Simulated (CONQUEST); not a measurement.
## Band-structure run of TlF

The run: band-structure run of TlF (Fmmm, 8 atoms in the cell). Method and program: Kohn-Sham DFT of a periodic cell, BLYP, PseudoDojo NC PBE, spin-polarised (CONQUEST 1.3).

The structure derives from an entry of the Crystallography Open Database. The geometry was changed: volume scaled by 0.88.

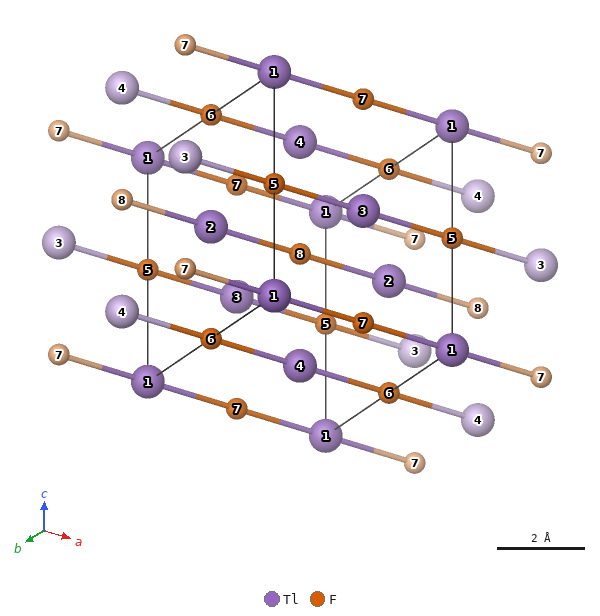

*The structure as given in the input (ball-and-stick view of the cell of the calculation, seen at an oblique angle; neighbours outside the cell are drawn fainter; atoms are numbered from 1 in the order of the input).*

The input:
```
IO.Title TlF
IO.Coordinates coords.dat
IO.FractionalAtomicCoords F
IO.Iprint 2
IO.Iprint_init 1
General.NumberOfSpecies 3
General.PseudopotentialType hamann
General.FunctionalType -106131
General.DifferentFunctional T
AtomMove.TypeOfRun static
AtomMove.FullStress T
Grid.GridCutoff 100
DM.SolutionMethod diagon
Diag.MPMesh F
Diag.kT 0.01469973
minE.SCTolerance 1e-6
SC.MaxIters 100
Spin.SpinPolarised T
Spin.FixSpin F
SC.LinearMixingFactor 0.3
SC.MaxPulay 8
SC.KerkerPreCondition T
General.NeutralAtom F
minE.SelfConsistent F
General.LoadRho T
Diag.KspaceLines T
Diag.NumKptLines 12
Diag.NumKpts 10
IO.writeDOS T
%block ChemicalSpeciesLabel
1 204.380 Tl_1
2 204.380 Tl_2
3 19.000 F
%endblock
%block Tl_1
Atom.SpinNeUp 6.7500
Atom.SpinNeDn 6.2500
%endblock
%block Tl_2
Atom.SpinNeUp 6.2500
Atom.SpinNeDn 6.7500
%endblock
%block F
Atom.SpinNeUp 3.5000
Atom.SpinNeDn 3.5000
%endblock
%block Diag.KpointLines
0.000000 0.000000 0.000000
0.500000 0.000000 0.000000
0.500000 0.000000 0.000000
0.500000 0.500000 0.000000
0.500000 0.500000 0.000000
0.000000 0.500000 0.000000
0.000000 0.500000 0.000000
0.000000 0.000000 0.000000
0.000000 0.000000 0.000000
0.000000 0.000000 0.500000
0.000000 0.000000 0.500000
0.500000 0.000000 0.500000
0.500000 0.000000 0.500000
0.500000 0.500000 0.500000
0.500000 0.500000 0.500000
0.000000 0.500000 0.500000
0.000000 0.500000 0.500000
0.000000 0.000000 0.500000
0.000000 0.500000 0.000000
0.000000 0.500000 0.500000
0.500000 0.000000 0.500000
0.500000 0.000000 0.000000
0.500000 0.500000 0.000000
0.500000 0.500000 0.500000
%endblock
```

Hardware: 1 thread of INTEL XEON PLATINUM @ 2.10GHz (Emerald Rapids), 24 GiB of memory available, shared host.

Launched with:
```bash
Conquest (self-consistent run, then this one in the same folder)
```

What the program printed:
```
Simulation cell dimensions:     9.3804 a0 x     9.9509 a0 x    11.0102 a0

      Atomic coordinates (a0)
         Atom         X         Y         Z  Species
            1    0.0000    0.0000    0.0000        1
            2    0.0000    4.9754    5.5051        2
            3    4.6902    0.0000    5.5051        1
            4    4.6902    4.9754    0.0000        2
            5    0.0000    0.0000    5.5051        3
            6    0.0000    4.9754    0.0000        3
            7    4.6902    0.0000    0.0000        3
            8    4.6902    4.9754    5.5051        3
    Using
        This calculation includes non-local pseudopotentials,
         with a maximum core radius of      8.39869461

    Job title: TlF
    Job to be run: static calculation

    Ground state search:
      Support functions represented with PAO basis
      1:1 PAO to SF mapping
      Spin-polarised electrons; population difference free
      Solving for the K matrix using diagonalisation
      Using Fermi-Dirac smearing

    Integration grid size:     48 x   48 x   60

    Integration grid spacing:  0.195 a0 x 0.207 a0 x 0.184 a0

    Number of species:  3
    --------------------------------------------------------
    |   #  mass (au)  Charge (e)  SF Rad (a0)  NSF  Label  |
    --------------------------------------------------------
    |   1    204.380      13.000        8.707   18  Tl_1   |
    |   2    204.380      13.000        8.707   18  Tl_2   |
    |   3     19.000       7.000        4.768   13  F      |
    --------------------------------------------------------

    LibXC version:  6. 2. 2
    Using the GGA functional Becke 88
    Using the GGA functional Lee, Yang & Parr

           radial cut-off to be used is taken to be max PAO cut-off radius for this species:    8.398695

           greatest ang. mom. for making density from PAOs:  2

           radial cut-off to be used is taken to be max PAO cut-off radius for this species:    8.398695

           greatest ang. mom. for making density from PAOs:  2

           radial cut-off to be used is taken to be max PAO cut-off radius for this species:    4.420713

           greatest ang. mom. for making density from PAOs:  2
    Minimum blocs/proc is     2160. Maximum blocs/proc is     2160

         edge lengths of orthorhombic supercell:    9.380432    9.950864   11.010237 a.u.

         set_ewald: cartesian components of real-cell primitive translations vectors:

         vector no:  1:    9.380432    0.000000    0.000000
         vector no:  2:    0.000000    9.950864    0.000000
         vector no:  3:    0.000000    0.000000   11.010237

         volume of real-space cell:        1027.733017

         const_zeta_0:  0.142859067326E+01 const_zeta_1:  0.285718134653E+01
         const_phi_0:  0.518773282309E+01 const_phi_1:  0.522102915468E+01
         total charge:  0.800000000000E+02 mean-square charge:  0.109000000000E+03
         mean number density:  0.778412278803E-02 mean interparticle distance:  0.313016504701E+01

         cartesian components of reciprocal-space primitive vectors:

         basis vector no:  1:    0.669818    0.000000    0.000000
         basis vector no:  2:    0.000000    0.631421    0.000000
         basis vector no:  3:    0.000000    0.000000    0.570668

         radius of sphere inscribed in real-space cell:    4.690216

         no. of atoms in cell:    8

         lower bound on inter-particle separation:    4.690216

         run_mode:  0
 Ewald gamma:  0.613029176859E-01
 Ewald real_space cutoff distance:  0.209550472102E+02
 Ewald recip-space cutoff wavevector:  0.258524199848E+01

         set_ewald: Ewald Gaussian self-energy: -0.121809769426E+03 Ewald net-charge energy: -0.159565279361E+03

         integer limits for recip-space covering set:    3    4    4

         nos of partitions in cell edges:    2    2    2

         partition cell vectors:

         partition cell vector no:    1       4.690216    0.000000    0.000000
         partition cell vector no:    2       0.000000    4.975432    0.000000
         partition cell vector no:    3       0.000000    0.000000    5.505119

         diameter of sphere circumscribed round partition cell:    8.778347

        +++ ng_cover:      1440
        +++ ncoverx, y, z:      12      12      10
        +++ nspanlx, y, z:       5       5       4
        +++ nx_origin, y, z:       1       1       1
    set_atom_dens: In set_atomic_density, electrons (spin=1):      40.000000000000
    set_atom_dens: In set_atomic_density, electrons (spin=2):      40.000000000000
 matrix_size & matrix_size_padH =          124         124

         ++++++ Ewald real-space energy:  0.447774823201E+02

         Ewald total energy: -0.235997446337E+03
          Harris-Foulkes Energy            :      -341.187078156252426 Ha
          GroundState Energy (E-(1/2)TS)   :      -341.193238434985460 Ha
          Free Energy (E-TS)               :      -341.199398713718551 Ha
          DFT Total Energy                 :      -341.040149902540065 Ha
          Total number of electrons        :        80.000022316517629
          Number of electrons spin up      :        40.000013663644303
          Number of electrons spin down    :        40.000008652873326
          Spin polarisation (NeUP - NeDN)  :         0.000005010770977
      | Number of electrons (u/d)=        40.000014       40.000009
      |* band energy as 2Tr[K.H] =       -75.603237139199763 Ha
      |  ion-ion energy          =      -235.997446337199875 Ha
      |  Ha correction           =       -71.443138659729257 Ha
      |  XC correction           =       -32.755162868007496 Ha
      | GS Energy as E-(1/2)TS   =      -341.193238434985460 Ha
      | Free Energy as E-TS      =      -341.199398713718551 Ha
      |* Harris-Foulkes energy   =      -341.187078156252426 Ha
      |* DFT total energy        =      -341.040149902540065 Ha
      |  estimated accuracy      =        -0.146928253712360 Ha
    get_E_and_F: Change in energy during last step of electronic optimisation:  0.00000E+00

    BIBLIOGRAPHY: Please consider citing the following references in the conquest.bib file

    CONQUEST:         Bowler2002pt, Miyazaki2004, Nakata2020
    Basis:            Bowler2019
    DM:               Bowler:2006xr
    Pseudopotentials: Hamann2013, Bowler2019
    XC references from LibXC:
      C. Lee, W. Yang, and R. G. Parr.,  Phys. Rev. B 37, 785 (1988)

    Warnings written to file Conquest_warnings; please check
```

File coords.dat:
```
    9.3804322441     0.0000000000     0.0000000000
    0.0000000000     9.9508639346     0.0000000000
    0.0000000000     0.0000000000    11.0102370736
8
  0.0000000000   0.0000000000   0.0000000000 1 T T T
  0.0000000000   4.9754319673   5.5051185368 2 T T T
  4.6902161221   0.0000000000   5.5051185368 1 T T T
  4.6902161221   4.9754319673   0.0000000000 2 T T T
  0.0000000000   0.0000000000   5.5051185368 3 T T T
  0.0000000000   4.9754319673   0.0000000000 3 T T T
  4.6902161221   0.0000000000   0.0000000000 3 T T T
  4.6902161221   4.9754319673   5.5051185368 3 T T T
```

Results in brief:

```csv
quantity,value
outcome,converged
space group (tolerance 0.01 Å),Fmmm (69)
electrons treated,80
Fermi energy of the self-consistent step,−16.035 eV
gap on the band path,1.67 eV
net moment of the cell,0.00 μB
wall time,25 s
peak memory,1 GiB
```

Notes:

Settings chosen away from the usual ones: SC.KerkerPreCondition set to T; General.NeutralAtom set to F. The settings depart from the standard set-up of this series, which can bear on the numbers. Further notes kept with the run: read_and_write: Functional in input file differs to pseudopotential but proceeding: -106131 101. Points of doubt noted for this run: potential of other functional. Spin–orbit coupling is left out, which matters for Tl.
